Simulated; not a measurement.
# 1T-TiSe₂ bilayer: what Al Kα photoemission sees of the valence band

1T-TiSe₂ bilayer, with a = 3.519 Å in the plane. Calculated with the r²SCAN functional (a plane-wave cutoff of 500 eV and 12 × 12 × 1 k-points). Each shell's density of states is weighted with its atomic cross section and its angular factor (linearly polarised light, analyser at 0°) and broadened (Gaussian of 0.15 eV, Lorentzian of 0.2 eV growing by 0.03 eV per eV of depth). Atoms further below the surface count less.

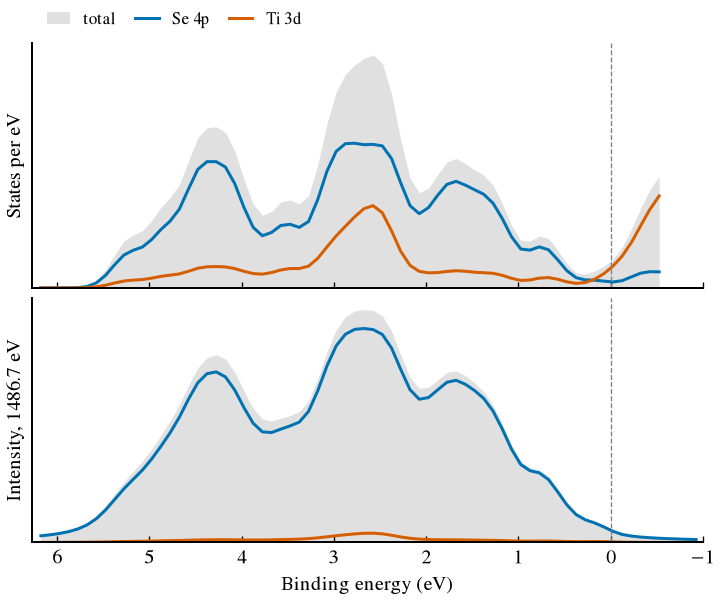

Of the filled states in the plot 73 % are Se 4p, but they give 92 % of the intensity that these states yield at 1486.7 eV, since their cross section per electron is the larger one. In the plot the spectrum peaks at 1.7 eV (Se 4p, 94 %), 2.7 eV (Se 4p, 92 %) and 4.3 eV (Se 4p, 91 %). Another strong line lies outside the plot: Se 4s at 13.0 eV.

Kohn–Sham levels stand in for ionisation energies here, which is an approximation. By the usual oxidation states every shell is full or empty here, so r²SCAN may have closed a gap that the real material has. The real material distorts into a charge-density wave below some temperature, which this small cell can't hold.

Cost of the run (SCF, states at listed k-points, fields at the nuclei and DOS, r2SCAN, TiSe2, 6 atoms, k-mesh 12×12×1, cutoff 500 eV): 17 s of wall time on 4 threads of Intel Xeon at 2.60GHz (Ice Lake), shared host.
